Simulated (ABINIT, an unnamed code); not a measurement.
**A GW chain in ABINIT: KIO3 (R3)**

How does a plane-wave GW calculation on KIO3 (R3) run from the first input to the gap?

Program: ABINIT 10.8.3. Level of theory: PBEsol and many-body steps on it, plane waves. Results are calculated unless marked as measured.

## 1. The structure

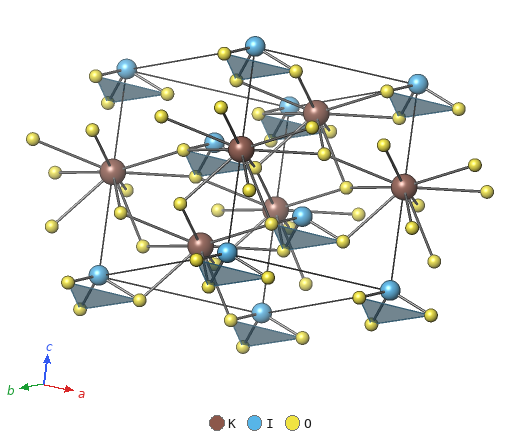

Start, viewed from a free direction; potassium brown, iodine blue, oxygen yellow. This picture shows the conventional cell, with its axes. Some periodic images of atoms are drawn too.

The cell and positions are those that the Materials Project relaxed with its own functionals (PBE, PBE+U or r2SCAN), kept fixed. Spin-orbit coupling is left out unless a step names it.

## 2. Ground state

This step: ABINIT 10.8.3; DFT, PBEsol, plane waves, norm-conserving pseudopotentials.

The ground-state density comes first.

The input, run.abi:

```
acell 3*1.0 Angstrom
rprim 
  3.155098949409 1.821597227778 2.678999402088
  -3.155098949409 1.821597227778 2.678999402088
  0.000000000000 -3.643194455506 2.678999402123
ntypat 3
znucl 19 53 8
natom 5
typat 1 2 3 3 3
xred 
  0.505789000000 0.505789000000 0.505789000000
  0.004742000000 0.004742000000 0.004742000000
  0.599984000000 0.035378000000 0.057337000000
  0.035378000000 0.057337000000 0.599984000000
  0.057337000000 0.599984000000 0.035378000000
pp_dirpath "pseudos"
pseudos "K.upf, I.upf, O.upf"
ecut 36
ngkpt 4 4 4
nshiftk 1
shiftk 0 0 0
kptopt 1
chksymbreak 0
nband 23
occopt 1
tolvrs 1e-10
nstep 60
prtwf 0
optforces 0
optstress 0
indata_prefix "in"
outdata_prefix "out"
tmpdata_prefix "tmp"
```

Run with:

```bash
$ OMP_NUM_THREADS=1 mpirun -n 4 abinit run.abi > log
```

Numbers of over 12 decimals in the logs are rounded to 6 here.

Output:

```text
.Version 10.8.3 of ABINIT. v10.8.2 released Aug 2026.

 Symmetries : space group R3 (#146); Bravais hR (rhombohedral)
================================================================================
 Values of the parameters that define the memory need of the present run
     intxc =       0    ionmov =       0      iscf =       7    lmnmax =       6
     lnmax =       6     mgfft =      48  mpssoang =       3    mqgrid =    3001
     natom =       5  nloc_mem =       1    nspden =       1   nspinor =       1
    nsppol =       1      nsym =       3    n1xccc =    2501    ntypat =       3
    occopt =       1   xclevel =       2
-    mband =          23        mffmem =           1         mkmem =           4
       mpw =        6464          nfft =      110592          nkpt =          14
================================================================================
  Rough estimation (10% accuracy) of disk space for files :
================================================================================

--------------------------------------------------------------------------------
------------- Echo of variables that govern the present computation ------------
--------------------------------------------------------------------------------
 -outvars: echo values of preprocessed input variables --------
            acell      1.8897261259E+00  1.8897261259E+00  1.8897261259E+00 Bohr

      chksymbreak           0
             ecut      3.60000000E+01 Hartree
-          fftalg         312

              ixc     -116133
              kpt      0.00000000E+00  0.00000000E+00  0.00000000E+00
                       2.50000000E-01  0.00000000E+00  0.00000000E+00
                       5.00000000E-01  0.00000000E+00  0.00000000E+00
                       2.50000000E-01  2.50000000E-01  0.00000000E+00
                       5.00000000E-01  2.50000000E-01  0.00000000E+00
                      -2.50000000E-01  2.50000000E-01  0.00000000E+00
                       2.50000000E-01  5.00000000E-01  0.00000000E+00
                       5.00000000E-01  5.00000000E-01  0.00000000E+00
                       2.50000000E-01  2.50000000E-01  2.50000000E-01
                       5.00000000E-01  2.50000000E-01  2.50000000E-01
                      -2.50000000E-01  2.50000000E-01  2.50000000E-01
[...]
kptrlatt        4    0    0      0    4    0      0    0    4
          kptrlen      3.41825527E+01
P           mkmem           4
            natom           5
            nband          23
            ngfft          48      48      48
             nkpt          14
            nstep          60
             nsym           3
           ntypat           3
              occ      2.000000  2.000000  2.000000  2.000000  2.000000  2.000000
                       2.000000  2.000000  2.000000  2.000000  2.000000  2.000000
                       2.000000  2.000000  2.000000  2.000000  2.000000  0.000000
                       0.000000  0.000000  0.000000  0.000000  0.000000
        optforces           0
        optstress           0
            prtwf           0
            rprim      3.1550989494E+00  1.8215972278E+00  2.6789994021E+00
[...]
spgroup         146

           tolvrs      1.00000000E-10

             xred      5.0578900000E-01  5.0578900000E-01  5.0578900000E-01
[...]
znucl       19.00000   53.00000    8.00000

================================================================================

 chkinp: Checking input parameters for consistency.

================================================================================
== DATASET  1 ==================================================================
-   mpi_nproc: 4, omp_nthreads: 1 (-1 if OMP is not activated)

--- !DatasetInfo
iteration_state: {dtset: 1, }
dimensions: {natom: 5, nkpt: 14, mband: 23, nsppol: 1, nspinor: 1, nspden: 1, mpw: 6464, }
cutoff_energies: {ecut:  36.0, pawecutdg:  -1.0, }
electrons: {nelect:   3.40000000E+01, charge:   0.00000000E+00, occopt:   1.00000000E+00, tsmear:   1.00000000E-02, }

 Real(R)+Recip(G) space primitive vectors, cartesian coordinates (Bohr,Bohr^-1):
 R(1)=  5.9622729  3.4423199  5.0625752  G(1)=  0.0838606  0.0484170  0.0658426
 R(2)= -5.9622729  3.4423199  5.0625752  G(2)= -0.0838606  0.0484170  0.0658426
 R(3)=  0.0000000 -6.8846397  5.0625752  G(3)=  0.0000000 -0.0968339  0.0658426
 Unit cell volume ucvol=  6.2342729E+02 bohr^3
 Angles (23,13,12)=  8.84851769E+01  8.84851769E+01  8.84851769E+01 degrees

 getcut: wavevector=  0.0000  0.0000  0.0000  ngfft=  48  48  48
         ecut(hartree)=     36.000   => boxcut(ratio)=   2.08007

--- Pseudopotential description ------------------------------------------------
- K Generated using ONCVPSP code by D. R. Hamann
- 19.00000   9.00000  180301                  znucl, zion, pspdat
12 -116133 2 -1 2250                          pspcod,pspxc,lmax,lloc,mmax
     nproj     2     2     2
  pspatm : epsatm=    8.32504554
         --- l  ekb(1:nproj) -->
[...]
pspatm: atomic psp has been read  and splines computed

- I Generated using ONCVPSP code by D. R. Hamann
- 53.00000   7.00000  180301                  znucl, zion, pspdat
12 -116133 2 -1 1182                          pspcod,pspxc,lmax,lloc,mmax
     nproj     2     2     2
  pspatm : epsatm=   18.14238455
         --- l  ekb(1:nproj) -->
[...]
pspatm: atomic psp has been read  and splines computed

- O Generated using ONCVPSP code by D. R. Hamann
-  8.00000   6.00000  180301                  znucl, zion, pspdat
12 -116133 2 -1 936                           pspcod,pspxc,lmax,lloc,mmax
     nproj     2     2     1
  pspatm : epsatm=    6.22910120
         --- l  ekb(1:nproj) -->
[...]
2   -1.335834
 pspatm: atomic psp has been read  and splines computed

   1.53526095E+03                                ecore*ucvol(ha*bohr**3)
--------------------------------------------------------------------------------

_setup2: Arith. and geom. avg. npw (full set) are    6431.734    6431.718

================================================================================

--- !BeginCycle
iteration_state: {dtset: 1, }
solver: {iscf: 7, nstep: 60, nline: 4, wfoptalg: 0, }
tolerances: {tolvrs: 1.00E-10, }

     iter   Etot(hartree)      deltaE(h)  residm     vres2
 ETOT  1  -91.760865643986    -9.176E+01 1.068E-01 1.610E+03
 ETOT  2  -91.594489634455     1.664E-01 1.121E-02 1.933E+03
 ETOT  3  -92.307006322675    -7.125E-01 1.682E-02 4.042E+01
 ETOT  4  -92.320970714200    -1.396E-02 3.641E-03 4.847E-01
 ETOT  5  -92.321016891808    -4.618E-05 1.785E-03 3.309E-02
 ETOT  6  -92.321019015017    -2.123E-06 1.770E-03 8.950E-03
 ETOT  7  -92.321020173390    -1.158E-06 1.126E-03 5.053E-04
 ETOT  8  -92.321020234082    -6.069E-08 9.731E-04 2.190E-05
 ETOT  9  -92.321020235281    -1.199E-09 5.153E-04 1.141E-06
 ETOT 10  -92.321020235438    -1.572E-10 4.177E-04 8.158E-08
 ETOT 11  -92.321020235442    -3.041E-12 1.991E-04 4.204E-09
 ETOT 12  -92.321020235442    -7.674E-13 2.468E-04 2.747E-10
 ETOT 13  -92.321020235441     1.037E-12 1.331E-04 2.035E-11

 At SCF step   13       vres2   =  2.03E-11 < tolvrs=  1.00E-10 =>converged.

--- !ResultsGS
iteration_state: {dtset: 1, }
comment   : Summary of ground state results
lattice_vectors:
- [  5.9622729,   3.4423199,   5.0625752, ]
- [ -5.9622729,   3.4423199,   5.0625752, ]
- [  0.0000000,  -6.8846397,   5.0625752, ]
lattice_lengths: [   8.54564,    8.54564,    8.54564, ]
lattice_angles: [ 88.485,  88.485,  88.485, ] # degrees, (23, 13, 12)
lattice_volume:   6.2342729E+02
convergence: {deltae:  1.037E-12, res2:  2.035E-11, residm:  1.331E-04, diffor:  0.000E+00, }
etotal    :  -9.23210202E+01
entropy   :   0.00000000E+00
fermie    :   7.03256829E-02
cartesian_stress_tensor: null
pressure_GPa: null
xred      :
- [  5.0579E-01,   5.0579E-01,   5.0579E-01,  K]
- [  4.7420E-03,   4.7420E-03,   4.7420E-03,  I]
- [  5.9998E-01,   3.5378E-02,   5.7337E-02,  O]
- [  3.5378E-02,   5.7337E-02,   5.9998E-01,  O]
- [  5.7337E-02,   5.9998E-01,   3.5378E-02,  O]
cartesian_forces: null
force_length_stats: {min: null, max: null, mean: null, }

 Integrated electronic density in atomic spheres:
 ------------------------------------------------
 Atom  Sphere_radius  Integrated_density
[...]
================================================================================

 ----iterations are completed or convergence reached----

 Mean square residual over all n,k,spin=   98.849E-08; max=  13.309E-05
 reduced coordinates (array xred) for    5 atoms
       0.505789000000      0.505789000000      0.505789000000
       0.004742000000      0.004742000000      0.004742000000
       0.599984000000      0.035378000000      0.057337000000
       0.035378000000      0.057337000000      0.599984000000
       0.057337000000      0.599984000000      0.035378000000
 rms dE/dt=  0.0000E+00; max dE/dt=  0.0000E+00; dE/dt below (all hartree)
    1       0.000000000000      0.000000000000      0.000000000000
    2       0.000000000000      0.000000000000      0.000000000000
    3       0.000000000000      0.000000000000      0.000000000000
    4       0.000000000000      0.000000000000      0.000000000000
    5       0.000000000000      0.000000000000      0.000000000000

 cartesian coordinates (angstrom) at end:
    1      0.000000     2.529e-11     4.065025
    2     -0.000000     2.4e-13     0.038111
    3      1.781388     0.948484     1.855740
    4     -0.069283    -2.016969     1.855740
    5     -1.712105     1.068485     1.855740
 length scales=  1.889726125908  1.889726125908  1.889726125908 bohr
              =  1.000000000000  1.000000000000  1.000000000000 angstroms
 prteigrs : about to open file out_EIG
 Fermi (or HOMO) energy (hartree) =   0.07033   Average Vxc (hartree)=  -0.33484
 Eigenvalues (hartree) for nkpt=  14  k points:
 kpt#   1, nband= 23, wtk=  0.01563, kpt=  0.0000  0.0000  0.0000 (reduced coord)
  -0.95836   -0.66457   -0.55324   -0.55324   -0.35395   -0.35329   -0.35329   -0.28117
  -0.15651   -0.15651   -0.14885    0.01236    0.01236    0.02216    0.02252    0.02252
   0.03197    0.25146    0.30771    0.30771    0.32727    0.34716    0.34716
 prteigrs : prtvol=0 or 1, do not print more k-points.

--- !EnergyTerms
iteration_state     : {dtset: 1, }
comment             : Components of total free energy in Hartree
kinetic             :  4.61900577187513E+01
hartree             :  2.34748995036793E+01
xc                  : -2.26186048866773E+01
Ewald energy        : -6.29363404063826E+01
psp_core            :  2.46261427473818E+00
local_psp           : -7.75928578422375E+01
non_local_psp       : -1.30078859731263E+00
total_energy        : -9.23210202354412E+01
total_energy_eV     : -2.51218294024962E+03
band_energy         : -8.71729451903840E+00

== END DATASET(S) ==============================================================
================================================================================

 -outvars: echo values of variables after computation  --------
           etotal     -9.2321020235E+01
            nband          23
             nkpt          14
          spgroup         146
 [... the other variables as echoed above ...]

 Calculation completed.
```

Elapsed: 53 s, on 4 MPI ranks of Intel Xeon Platinum 8259CL at 2.50GHz (Skylake/Cascade Lake), shared host; peak memory 0.39 GiB.

This step gave:

| Item | Value |
| --- | --- |
| total energy | -2512.1829 eV |
| gap | 2.457 eV |
| k of the valence top | 0.5, 0.5, 0.5 |
| k of the conduction bottom | 0.5, 0.5, 0.5 |
| least direct gap | 2.457 eV |

The gap is direct, at (0.500, 0.500, 0.500).

(Part 1 of 3 ends here.)

[Paths, hosts, dates, memory and timing lines, banners, echoed tables and standing remarks are left out of the program output.]

[Logs are printed without paths, hosts, clocks, repeated set-up lines and the standing remarks that a program may print on its own settings, such as how far it seeks lower states.]

[Runs of the session that timed out or met a known fault of the program may be left out.]

[Hosts, paths, dates, database ids (printed as entryN), source tags and the programs' standing remarks are cut or masked in the printed files.]

[G0W0 gaps are taken among the corrected bands and points alone; a level outside them can change the order at an edge.]

[Where the unnamed code stands beside ABINIT at settings called matched, ABINIT's density can come from a denser mesh and the files from another edition; pairs whose starting gaps differed by over 0.03 eV were left out, so agreement reads better than it is.]
